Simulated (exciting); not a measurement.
The calculation's input:

```
<input>
  <title>HgTe</title>
  <structure speciespath="./" tshift="false">
    <crystal scale="1">
      <basevect>-5.755355554339 5.755355554339 2.946857816003</basevect>
      <basevect>5.755355554339 -5.755355554339 2.946857816003</basevect>
      <basevect>5.755355554339 5.755355554339 -2.946857816003</basevect>
    </crystal>
    <species speciesfile="Hg.xml" rmt="2.3">
      <atom coord="0.750000000000 0.250000000000 0.500000000000"/>
    </species>
    <species speciesfile="Te.xml" rmt="2.3">
      <atom coord="0.000000000000 0.000000000000 0.000000000000"/>
    </species>
  </structure>
  <groundstate do="fromscratch" ngridk="6 6 6" rgkmax="8" gmaxvr="14" lmaxapw="10" lmaxmat="10" lmaxvr="8" xctype="GGA_PBE_SOL" stype="Gaussian" swidth="0.00036749" nempty="10" ValenceRelativity="iora*" epsengy="1e-05" epspot="1e-05" maxscl="60" tforce="true" outputlevel="low"/>
  <properties>
    <chargedensityplot>
      <plot3d>
        <box grid="23 23 23">
          <origin coord="0 0 0"/>
          <point coord="1 0 0"/>
          <point coord="0 1 0"/>
          <point coord="0 0 1"/>
        </box>
      </plot3d>
    </chargedensityplot>
    <elfplot>
      <plot3d>
        <box grid="23 23 23">
          <origin coord="0 0 0"/>
          <point coord="1 0 0"/>
          <point coord="0 1 0"/>
          <point coord="0 0 1"/>
        </box>
      </plot3d>
    </elfplot>
    <exccplot>
      <plot3d>
        <box grid="23 23 23">
          <origin coord="0 0 0"/>
          <point coord="1 0 0"/>
          <point coord="0 1 0"/>
          <point coord="0 0 1"/>
        </box>
      </plot3d>
    </exccplot>
  </properties>
</input>
```

Launched as:

```sh
OMP_NUM_THREADS=1 exciting_smp
```

Below, planes, directions and counts refer to the conventional cell (a = 6.09 Å, b = 6.09 Å, c = 3.12 Å, α = 90.00°, β = 90.00°, γ = 90.00°).

Space group I-4m2; a structure from a database of computed crystals, not necessarily the ambient phase.

Method: Kohn-Sham DFT of a periodic cell, PBEsol, all-electron LAPW+lo, shipped species files in exciting sodium.

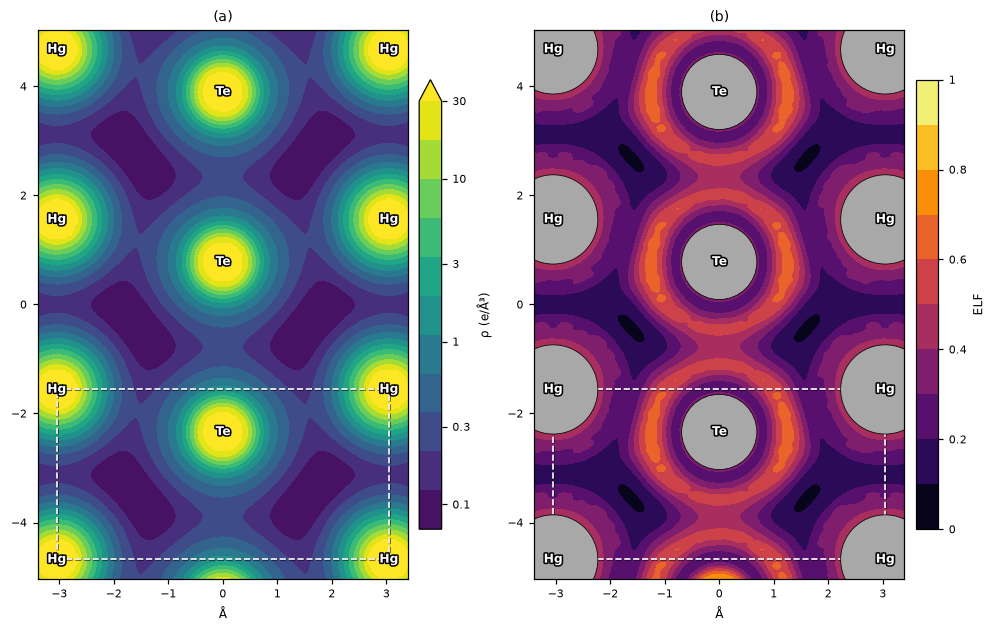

HgTe. (a) electron density; (b) electron localisation function on the (010) plane of the conventional cell. Grey discs cover the atomic cores in the ELF map.

> Describe what can be read from this map.

The plane passes through Hg and Te nuclei.
Te–Te (3.12 Å): ρ is about 0.24 e/Å³ halfway; the ELF peaks at about 0.60 in the valence shell of Te, 1.2 Å from its nucleus, and is about 0.45 at the midpoint.
Hg–Te (3.14 Å): the density is about 0.22 e/Å³ at the midpoint; the ELF peaks at about 0.65 in the valence shell of Te, 1.3 Å from its nucleus, and drops to about 0.25 between the two atoms.
Between the atoms the lowest density in this plane is 0.07 e/Å³.

The PBEsol single point behind this (2 atoms in its input) needed 2.6 min of wall time on one thread of Arm Neoverse V1. The host was shared, so the time is rough.
